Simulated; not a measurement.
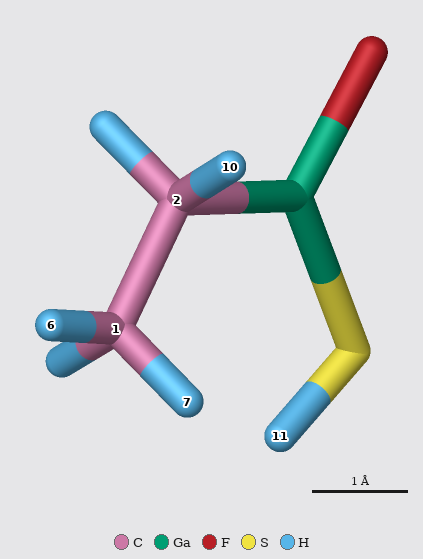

**Figure 1.** The structure as given in the input (stick view, seen at a tilt; atoms are numbered from 1 in the order of the input). Sticks mark near contacts. Bond lengths as drawn: C–C 1.52 Å, C–Ga 1.96 Å, C–H 1.09 Å, F–Ga 1.76 Å, Ga–S 2.19 Å and H–S 1.34 Å.

Run report: C2H6FGaS, molecular dynamics (part 1 of 3)

The run: molecular dynamics of C2H6FGaS. Method and program: UKS r2SCAN-d3bjatm/6-31G*.

The geometry comes from this level: PBE0-D4/def2-TZVP. Figures and captions count atoms from 1; the log counts them from 0 in places.

Log
```
Functional definition: r2SCAN
  name "r2SCAN"
  cite "Furness, Kaplan, Ning, Perdew & Sun, J. Phys. Chem. Lett. 11, 8208 (2020) doi:10.1021/acs.jpclett.0c02405"
  cite "Furness, Kaplan, Ning, Perdew & Sun, J. Phys. Chem. Lett. 11, 9248 (2020) doi:10.1021/acs.jpclett.0c03077"
  parent r2scan
  parameter k0 = 0.174
  parameter k1 = 0.065
  parameter a1 = 4.9479
  exchange = r2scan_x(k0 = k0, k1 = k1, a1 = a1)
  correlation = r2scan_c
1332 factors; their error is unknown
mean field evaluation 1: about -68083.9358 eV, gradient 4.7e1 eV
mean field evaluation 2: about -68066.8641 eV, gradient 8.2e1 eV
mean field evaluation 4: about -68092.8469 eV, gradient 4.2e0 eV
mean field evaluation 8: about -68092.9178 eV, gradient 1.3e-1 eV
mean field evaluation 16: about -68092.8541 eV, gradient 3.2e-4 eV
mean field -68092.85407995 eV, -2502.3662324441 hartree, gradient 2.8e-5 eV, S^2 0.000000; 0 other end points of the search recorded, 0 dependent functions left out
the calculation of the forces begins
reference -68092.85410082 eV, -2502.3662332111 hartree; 37, 37 occupied and 74, 74 virtual orbitals, 1332 factors
md step     0: t =     0.00 fs  T =   500.0 K  F+E_penalty+E_count = -68092.92046464 eV  E_kin = 0.581670 eV  conserved = -68092.33879465 eV  (34 SCF iters)
these checks for a lower state are left out or cut short: starts, cluster_reference, orbital_swaps, neighbouring_geometries, increment
1332 factors; their error is unknown
mean field -68092.83506212 eV, -2502.3655335515 hartree, gradient 1.5e-5 eV, S^2 0.000000; 0 other end points of the search recorded, 0 dependent functions left out
the calculation of the forces begins
reference -68092.83508301 eV, -2502.3655343194 hartree; 37, 37 occupied and 74, 74 virtual orbitals, 1332 factors
md step     1: t =     0.50 fs  T =   484.0 K  F+E_penalty+E_count = -68092.90148442 eV  E_kin = 0.563009 eV  conserved = -68092.33847546 eV  (35 SCF iters)
[... from here on the SCF iterations and repeated set-up lines of each step are left out, up to the last step ...]
md step     2: t =     1.00 fs  T =   443.6 K  F+E_penalty+E_count = -68092.85359423 eV  E_kin = 0.516011 eV  conserved = -68092.33758467 eV  (35 SCF iters)
md step     3: t =     1.50 fs  T =   390.5 K  F+E_penalty+E_count = -68092.79076094 eV  E_kin = 0.454331 eV  conserved = -68092.33643466 eV  (35 SCF iters)
md step     4: t =     2.00 fs  T =   339.8 K  F+E_penalty+E_count = -68092.73082953 eV  E_kin = 0.395349 eV  conserved = -68092.33549297 eV  (34 SCF iters)
md step     5: t =     2.50 fs  T =   303.7 K  F+E_penalty+E_count = -68092.68839341 eV  E_kin = 0.353272 eV  conserved = -68092.33514680 eV  (35 SCF iters)
md step     6: t =     3.00 fs  T =   286.7 K  F+E_penalty+E_count = -68092.66895273 eV  E_kin = 0.333529 eV  conserved = -68092.33546836 eV  (34 SCF iters)
md step     7: t =     3.50 fs  T =   285.1 K  F+E_penalty+E_count = -68092.66775638 eV  E_kin = 0.331635 eV  conserved = -68092.33619071 eV  (34 SCF iters)
md step     8: t =     4.00 fs  T =   289.6 K  F+E_penalty+E_count = -68092.67366776 eV  E_kin = 0.336845 eV  conserved = -68092.33692417 eV  (35 SCF iters)
md step     9: t =     4.50 fs  T =   290.3 K  F+E_penalty+E_count = -68092.67501437 eV  E_kin = 0.337760 eV  conserved = -68092.33739607 eV  (35 SCF iters)
md step    10: t =     5.00 fs  T =   280.7 K  F+E_penalty+E_count = -68092.66391111 eV  E_kin = 0.326568 eV  conserved = -68092.33753015 eV  (35 SCF iters)
md step    11: t =     5.50 fs  T =   258.4 K  F+E_penalty+E_count = -68092.63772985 eV  E_kin = 0.300591 eV  conserved = -68092.33737698 eV  (35 SCF iters)
md step    12: t =     6.00 fs  T =   225.1 K  F+E_penalty+E_count = -68092.59857787 eV  E_kin = 0.261856 eV  conserved = -68092.33701127 eV  (35 SCF iters)
md step    13: t =     6.50 fs  T =   185.7 K  F+E_penalty+E_count = -68092.55222668 eV  E_kin = 0.216082 eV  conserved = -68092.33648503 eV  (35 SCF iters)
md step    14: t =     7.00 fs  T =   147.6 K  F+E_penalty+E_count = -68092.50718653 eV  E_kin = 0.171718 eV  conserved = -68092.33585631 eV  (35 SCF iters)
md step    15: t =     7.50 fs  T =   119.3 K  F+E_penalty+E_count = -68092.47357586 eV  E_kin = 0.138758 eV  conserved = -68092.33524877 eV  (35 SCF iters)
md step    16: t =     8.00 fs  T =   108.8 K  F+E_penalty+E_count = -68092.46100537 eV  E_kin = 0.126609 eV  conserved = -68092.33486940 eV  (35 SCF iters)
md step    17: t =     8.50 fs  T =   121.1 K  F+E_penalty+E_count = -68092.47533438 eV  E_kin = 0.140927 eV  conserved = -68092.33492792 eV  (35 SCF iters)
md step    18: t =     9.00 fs  T =   155.3 K  F+E_penalty+E_count = -68092.51553260 eV  E_kin = 0.180619 eV  conserved = -68092.33549856 eV  (36 SCF iters)
md step    19: t =     9.50 fs  T =   203.6 K  F+E_penalty+E_count = -68092.57265508 eV  E_kin = 0.236889 eV  conserved = -68092.33644082 eV  (34 SCF iters)
md step    20: t =    10.00 fs  T =   253.9 K  F+E_penalty+E_count = -68092.63206404 eV  E_kin = 0.295411 eV  conserved = -68092.33744917 eV  (35 SCF iters)
md step    21: t =    10.50 fs  T =   293.1 K  F+E_penalty+E_count = -68092.67816055 eV  E_kin = 0.340928 eV  conserved = -68092.33818302 eV  (35 SCF iters)
md step    22: t =    11.00 fs  T =   311.5 K  F+E_penalty+E_count = -68092.69967930 eV  E_kin = 0.362421 eV  conserved = -68092.33838631 eV  (34 SCF iters)
md step    23: t =    11.50 fs  T =   306.9 K  F+E_penalty+E_count = -68092.69366400 eV  E_kin = 0.357013 eV  conserved = -68092.33796752 eV  (34 SCF iters)
md step    24: t =    12.00 fs  T =   284.7 K  F+E_penalty+E_count = -68092.66678996 eV  E_kin = 0.331231 eV  conserved = -68092.33706284 eV  (35 SCF iters)
md step    25: t =    12.50 fs  T =   256.8 K  F+E_penalty+E_count = -68092.63313610 eV  E_kin = 0.298782 eV  conserved = -68092.33603616 eV  (34 SCF iters)
md step    26: t =    13.00 fs  T =   236.4 K  F+E_penalty+E_count = -68092.60854046 eV  E_kin = 0.275048 eV  conserved = -68092.33534444 eV  (34 SCF iters)
md step    27: t =    13.50 fs  T =   232.5 K  F+E_penalty+E_count = -68092.60368384 eV  E_kin = 0.270419 eV  conserved = -68092.33528442 eV  (35 SCF iters)
md step    28: t =    14.00 fs  T =   245.9 K  F+E_penalty+E_count = -68092.61961953 eV  E_kin = 0.286008 eV  conserved = -68092.33581036 eV  (36 SCF iters)
md step    29: t =    14.50 fs  T =   270.0 K  F+E_penalty+E_count = -68092.64835570 eV  E_kin = 0.314159 eV  conserved = -68092.33659701 eV  (34 SCF iters)
md step    30: t =    15.00 fs  T =   294.8 K  F+E_penalty+E_count = -68092.67762103 eV  E_kin = 0.342967 eV  conserved = -68092.33728250 eV  (35 SCF iters)
md step    31: t =    15.50 fs  T =   310.8 K  F+E_penalty+E_count = -68092.69636122 eV  E_kin = 0.361578 eV  conserved = -68092.33766292 eV  (35 SCF iters)
md step    32: t =    16.00 fs  T =   312.5 K  F+E_penalty+E_count = -68092.69806736 eV  E_kin = 0.363500 eV  conserved = -68092.33771365 eV  (35 SCF iters)
md step    33: t =    16.50 fs  T =   298.6 K  F+E_penalty+E_count = -68092.68143793 eV  E_kin = 0.347351 eV  conserved = -68092.33750048 eV  (34 SCF iters)
md step    34: t =    17.00 fs  T =   271.8 K  F+E_penalty+E_count = -68092.64956176 eV  E_kin = 0.316141 eV  conserved = -68092.33709123 eV  (35 SCF iters)
md step    35: t =    17.50 fs  T =   237.5 K  F+E_penalty+E_count = -68092.60887931 eV  E_kin = 0.276251 eV  conserved = -68092.33653555 eV  (35 SCF iters)
md step    36: t =    18.00 fs  T =   203.3 K  F+E_penalty+E_count = -68092.56825922 eV  E_kin = 0.236470 eV  conserved = -68092.33590724 eV  (35 SCF iters)
md step    37: t =    18.50 fs  T =   177.6 K  F+E_penalty+E_count = -68092.53764483 eV  E_kin = 0.206598 eV  conserved = -68092.33535469 eV  (35 SCF iters)
md step    38: t =    19.00 fs  T =   167.7 K  F+E_penalty+E_count = -68092.52564090 eV  E_kin = 0.195042 eV  conserved = -68092.33508426 eV  (35 SCF iters)
md step    39: t =    19.50 fs  T =   176.9 K  F+E_penalty+E_count = -68092.53634948 eV  E_kin = 0.205760 eV  conserved = -68092.33525961 eV  (34 SCF iters)
md step    40: t =    20.00 fs  T =   202.8 K  F+E_penalty+E_count = -68092.56696694 eV  E_kin = 0.235968 eV  conserved = -68092.33588096 eV  (35 SCF iters)
md step    41: t =    20.50 fs  T =   237.5 K  F+E_penalty+E_count = -68092.60787126 eV  E_kin = 0.276254 eV  conserved = -68092.33675133 eV  (35 SCF iters)
md step    42: t =    21.00 fs  T =   269.5 K  F+E_penalty+E_count = -68092.64567789 eV  E_kin = 0.313555 eV  conserved = -68092.33755619 eV  (35 SCF iters)
md step    43: t =    21.50 fs  T =   288.7 K  F+E_penalty+E_count = -68092.66810933 eV  E_kin = 0.335894 eV  conserved = -68092.33798459 eV  (35 SCF iters)
md step    44: t =    22.00 fs  T =   289.8 K  F+E_penalty+E_count = -68092.66879828 eV  E_kin = 0.337084 eV  conserved = -68092.33784042 eV  (34 SCF iters)
md step    45: t =    22.50 fs  T =   274.7 K  F+E_penalty+E_count = -68092.65025732 eV  E_kin = 0.319605 eV  conserved = -68092.33713352 eV  (35 SCF iters)
md step    46: t =    23.00 fs  T =   253.0 K  F+E_penalty+E_count = -68092.62358142 eV  E_kin = 0.294267 eV  conserved = -68092.33613469 eV  (34 SCF iters)
md step    47: t =    23.50 fs  T =   237.3 K  F+E_penalty+E_count = -68092.60417566 eV  E_kin = 0.276011 eV  conserved = -68092.33530694 eV  (35 SCF iters)
md step    48: t =    24.00 fs  T =   238.2 K  F+E_penalty+E_count = -68092.60471355 eV  E_kin = 0.277110 eV  conserved = -68092.33506605 eV  (35 SCF iters)
md step    49: t =    24.50 fs  T =   258.9 K  F+E_penalty+E_count = -68092.62892067 eV  E_kin = 0.301215 eV  conserved = -68092.33551179 eV  (34 SCF iters)
these checks for a lower state are left out or cut short: starts, cluster_reference, orbital_swaps, neighbouring_geometries, increment
1332 factors; their error is unknown
mean field -68092.60484238 eV, -2502.3570731321 hartree, gradient 1.3e-5 eV, S^2 0.000000; 0 other end points of the search recorded, 0 dependent functions left out
the calculation of the forces begins
reference -68092.60486316 eV, -2502.3570738957 hartree; 37, 37 occupied and 74, 74 virtual orbitals, 1332 factors
1332 factors; their error is unknown
mean field evaluation 416: about -68092.6717 eV, gradient 1.0e-1 eV
mean field -68092.60484238 eV, -2502.3570731321 hartree, gradient 2.4e-5 eV, S^2 0.000000; 1 other end points of the search recorded, 0 dependent functions left out
the calculation of the forces begins
reference -68092.60486316 eV, -2502.3570738957 hartree; 37, 37 occupied and 74, 74 virtual orbitals, 1332 factors
md step    50: t =    25.00 fs  T =   293.9 K  F+E_penalty+E_count = -68092.67004762 eV  E_kin = 0.341869 eV  conserved = -68092.33637416 eV  (34 SCF iters)
```

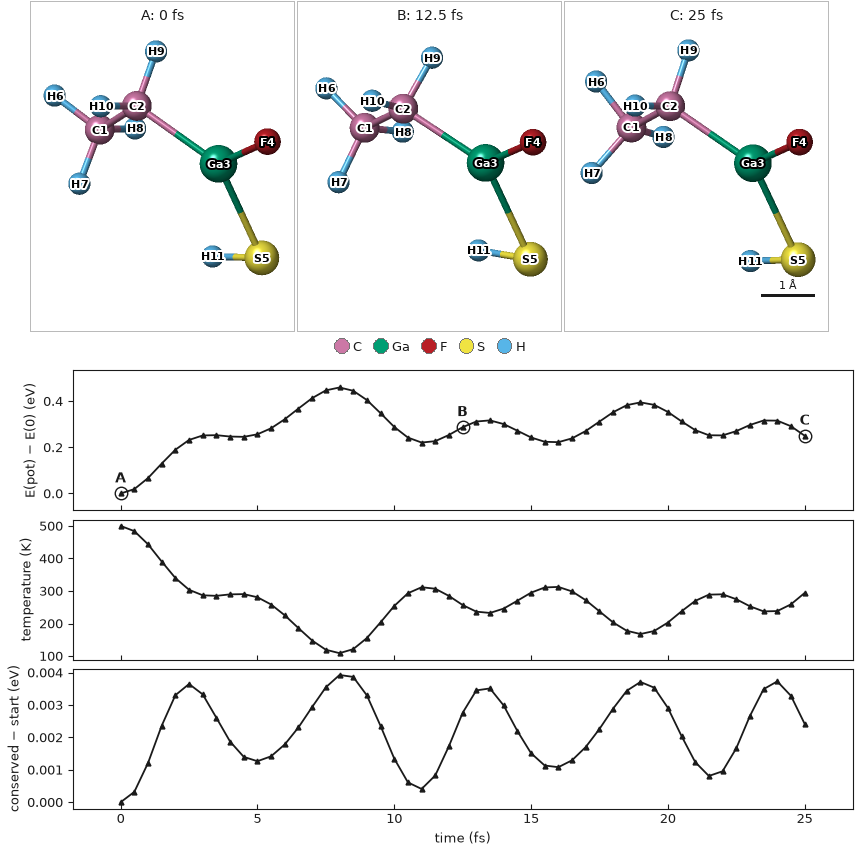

**Figure 2.** Frames of the molecular dynamics (ball-and-stick, seen at a tilt) above the curves, on which the letters mark them. The trajectory kept here has 51 frames over 25 fs. The temperature starts at 500 K, ranges from 109 to 500 K and averages 251 K over the second half. The potential energy ends 0.250 eV above its first value. The conserved quantity stays within 0.0039 eV. After an unweighted best fit of the last frame on the first, the root-mean-square displacement is 0.17 Å, and H7 has moved furthest (0.38 Å).

```
Total energy: -68092.67006840 eV, -2502.3594701443 hartree
Atom 0 at    -0.680744    -0.321626     1.231152 Å, force     2.334597    -1.189012     2.111294 eV/Å
Atom 1 at     0.511503     0.504214     0.682787 Å, force    -2.035376     0.636232    -0.607014 eV/Å
Atom 2 at     0.781388     0.407253    -1.247706 Å, force     0.006792    -0.301703    -0.186553 eV/Å
Atom 3 at     2.103497     1.317915    -1.941346 Å, force     0.106985     0.129926    -0.113529 eV/Å
Atom 4 at    -0.238288    -0.803005    -2.815338 Å, force     0.190001     0.242596     0.066624 eV/Å
Atom 5 at    -0.774322     0.072608     2.262552 Å, force    -0.659548    -0.237483    -0.246816 eV/Å
Atom 6 at    -0.426350    -1.428563     1.417362 Å, force    -0.312840     1.376299    -0.720605 eV/Å
Atom 7 at    -1.598976    -0.238946     0.709875 Å, force    -1.031361     0.203530    -0.668129 eV/Å
Atom 8 at     0.296481     1.569400     0.945685 Å, force     0.328688    -0.445999    -0.381287 eV/Å
Atom 9 at     1.415257     0.246536     1.171502 Å, force     1.170439    -0.362711     0.579528 eV/Å
Atom 10 at    -1.111469    -1.364272    -1.961161 Å, force    -0.098376    -0.051674     0.166487 eV/Å
Dipole moment:    -0.381647    -0.139790     0.710526 e Å
```

Trajectory as extended XYZ (Å, eV, eV/Å), 51 frames, from step=0 to step=50
```
11
Properties=species:S:1:pos:R:3:forces:R:3 step=0 time_fs=0.0 energy=-68092.92047 temperature=500.0
C    -0.6911   -0.3334    1.1741   -0.0689  -0.0577  -0.0053
C     0.4722    0.5148    0.6782    0.0557   0.0275  -0.0996
Ga    0.8001    0.3977   -1.2492    0.1840   0.1535  -0.0093
F     2.0956    1.3464   -1.9682   -0.0778  -0.0546   0.0599
S    -0.2506   -0.7973   -2.7605    0.0306  -0.0174  -0.2114
H    -0.8257   -0.2285    2.2542   -0.0142   0.0187   0.1530
H    -0.5353   -1.3957    0.9700    0.0338  -0.1491  -0.0224
H    -1.6338   -0.0457    0.7018   -0.1304   0.0524  -0.0630
H     0.3187    1.5744    0.9041   -0.0374   0.1561   0.0107
H     1.4083    0.2362    1.1717    0.1389  -0.0609   0.0524
H    -1.0930   -1.3256   -1.8556   -0.1143  -0.0683   0.1351
11
Properties=species:S:1:pos:R:3:forces:R:3 step=1 time_fs=0.5 energy=-68092.90148 temperature=484.0
C    -0.6891   -0.3320    1.1781    0.2674  -0.6154   0.0793
C     0.4732    0.5119    0.6758   -0.3724   0.3160  -0.2017
Ga    0.7996    0.3984   -1.2487    0.1891   0.0751  -0.0732
F     2.0951    1.3451   -1.9675   -0.0616  -0.0318   0.0576
S    -0.2504   -0.7978   -2.7622    0.0808   0.0343  -0.2236
H    -0.8400   -0.2276    2.2599    0.0503   0.0312   0.0199
H    -0.5398   -1.4114    0.9707    0.0077   0.3574   0.0915
H    -1.6077   -0.0429    0.6933   -0.6340   0.1493  -0.2317
H     0.3213    1.5809    0.8861   -0.0527  -0.0273   0.0248
H     1.3896    0.2410    1.1722    0.6956  -0.1787   0.2847
H    -1.0866   -1.3183   -1.8511   -0.1702  -0.1103   0.1724
11
Properties=species:S:1:pos:R:3:forces:R:3 step=2 time_fs=1.0 energy=-68092.85359 temperature=443.6
C    -0.6871   -0.3306    1.1821    0.5500  -1.0957   0.1805
C     0.4741    0.5091    0.6733   -0.7823   0.5950  -0.3113
Ga    0.7992    0.3991   -1.2481    0.1951  -0.0029  -0.1368
F     2.0946    1.3438   -1.9668   -0.0451  -0.0088   0.0551
S    -0.2501   -0.7982   -2.7639    0.1185   0.0780  -0.2233
H    -0.8542   -0.2265    2.2656    0.1146   0.0439  -0.1193
H    -0.5444   -1.4262    0.9717   -0.0057   0.7928   0.1896
H    -1.5831   -0.0397    0.6842   -1.0994   0.2371  -0.3956
H     0.3238    1.5873    0.8682   -0.0667  -0.2087   0.0451
H     1.3725    0.2453    1.1733    1.2347  -0.2864   0.5186
H    -1.0806   -1.3113   -1.8462   -0.2136  -0.1442   0.1975
11
Properties=species:S:1:pos:R:3:forces:R:3 step=3 time_fs=1.5 energy=-68092.79076 temperature=390.5
C    -0.6849   -0.3296    1.1861    0.7261  -1.4659   0.2589
C     0.4749    0.5064    0.6708   -1.1051   0.8323  -0.3934
Ga    0.7987    0.3998   -1.2476    0.2020  -0.0802  -0.1999
F     2.0942    1.3425   -1.9662   -0.0282   0.0142   0.0524
S    -0.2498   -0.7986   -2.7656    0.1411   0.1119  -0.2073
H    -0.8681   -0.2254    2.2710    0.1768   0.0581  -0.2529
H    -0.5489   -1.4392    0.9732   -0.0060   1.1390   0.2681
H    -1.5611   -0.0360    0.6742   -1.4698   0.2978  -0.5216
H     0.3262    1.5932    0.8505   -0.0806  -0.3740   0.0736
H     1.3585    0.2490    1.1757    1.6858  -0.3647   0.7151
H    -1.0752   -1.3045   -1.8409   -0.2421  -0.1685   0.2070
11
Properties=species:S:1:pos:R:3:forces:R:3 step=4 time_fs=2.0 energy=-68092.73083 temperature=339.8
C    -0.6826   -0.3288    1.1902    0.7535  -1.7051   0.2731
C     0.4754    0.5038    0.6682   -1.2726   0.9995  -0.4072
Ga    0.7983    0.4005   -1.2471    0.2095  -0.1564  -0.2625
F     2.0937    1.3412   -1.9655   -0.0110   0.0372   0.0495
S    -0.2496   -0.7990   -2.7674    0.1474   0.1351  -0.1739
H    -0.8816   -0.2241    2.2758    0.2349   0.0748  -0.3703
H    -0.5535   -1.4494    0.9752    0.0055   1.3897   0.3258
H    -1.5427   -0.0315    0.6629   -1.6967   0.3148  -0.5755
H     0.3283    1.5982    0.8329   -0.0950  -0.5119   0.1111
H     1.3485    0.2518    1.1798    1.9789  -0.3953   0.8312
H    -1.0703   -1.2982   -1.8350   -0.2541  -0.1824   0.1987
11
Properties=species:S:1:pos:R:3:forces:R:3 step=5 time_fs=2.5 energy=-68092.68839 temperature=303.7
C    -0.6801   -0.3283    1.1944    0.6143  -1.8043   0.1917
C     0.4757    0.5015    0.6655   -1.2400   1.0782  -0.3201
Ga    0.7978    0.4012   -1.2465    0.2174  -0.2312  -0.3248
F     2.0932    1.3399   -1.9648    0.0066   0.0600   0.0463
S    -0.2493   -0.7994   -2.7691    0.1374   0.1476  -0.1226
H    -0.8945   -0.2227    2.2797    0.2870   0.0947  -0.4627
H    -0.5580   -1.4562    0.9781    0.0271   1.5449   0.3630
H    -1.5283   -0.0263    0.6502   -1.7549   0.2778  -0.5332
H     0.3302    1.6020    0.8155   -0.1105  -0.6142   0.1571
H     1.3432    0.2536    1.1859    2.0655  -0.3674   0.8334
H    -1.0660   -1.2923   -1.8287   -0.2497  -0.1861   0.1720
11
Properties=species:S:1:pos:R:3:forces:R:3 step=6 time_fs=3.0 energy=-68092.66895 temperature=286.7
C    -0.6775   -0.3282    1.1985    0.3231  -1.7658   0.0045
C     0.4757    0.4994    0.6627   -1.0033   1.0648  -0.1214
Ga    0.7974    0.4019   -1.2460    0.2253  -0.3044  -0.3868
F     2.0927    1.3386   -1.9641    0.0247   0.0825   0.0427
S    -0.2490   -0.7998   -2.7709    0.1124   0.1504  -0.0547
H    -0.9068   -0.2210    2.2825    0.3316   0.1179  -0.5240
H    -0.5625   -1.4594    0.9818    0.0569   1.6064   0.3800
H    -1.5181   -0.0204    0.6363   -1.6508   0.1870  -0.3897
H     0.3319    1.6044    0.7986   -0.1273  -0.6759   0.2106
H     1.3428    0.2546    1.1940    1.9376  -0.2824   0.7109
H    -1.0624   -1.2869   -1.8220   -0.2302  -0.1804   0.1279
11
Properties=species:S:1:pos:R:3:forces:R:3 step=7 time_fs=3.5 energy=-68092.66776 temperature=285.1
C    -0.6749   -0.3285    1.2027   -0.0766  -1.6010  -0.2747
C     0.4756    0.4975    0.6600   -0.6023   0.9698   0.1730
Ga    0.7970    0.4026   -1.2455    0.2331  -0.3758  -0.4484
F     2.0922    1.3373   -1.9634    0.0432   0.1049   0.0386
S    -0.2487   -0.8001   -2.7726    0.0752   0.1450   0.0273
H    -0.9182   -0.2191    2.2841    0.3673   0.1444  -0.5504
H    -0.5668   -1.4587    0.9865    0.0932   1.5750   0.3773
H    -1.5119   -0.0141    0.6215   -1.4200   0.0535  -0.1617
H     0.3333    1.6051    0.7821   -0.1452  -0.6947   0.2698
H     1.3471    0.2549    1.2038    1.6303  -0.1542   0.4802
H    -1.0593   -1.2819   -1.8149   -0.1982  -0.1669   0.0689
```

Cost: the run behind this (11 atoms in its input) took 4.8 min of wall time on 4 threads of Arm Neoverse V1. The command was `dft run in.yaml --threads 4 --pin off --events-out ev --progress --plain --max-ram 10444MiB`. The host was shared, so the time is rough. The program was a development build.
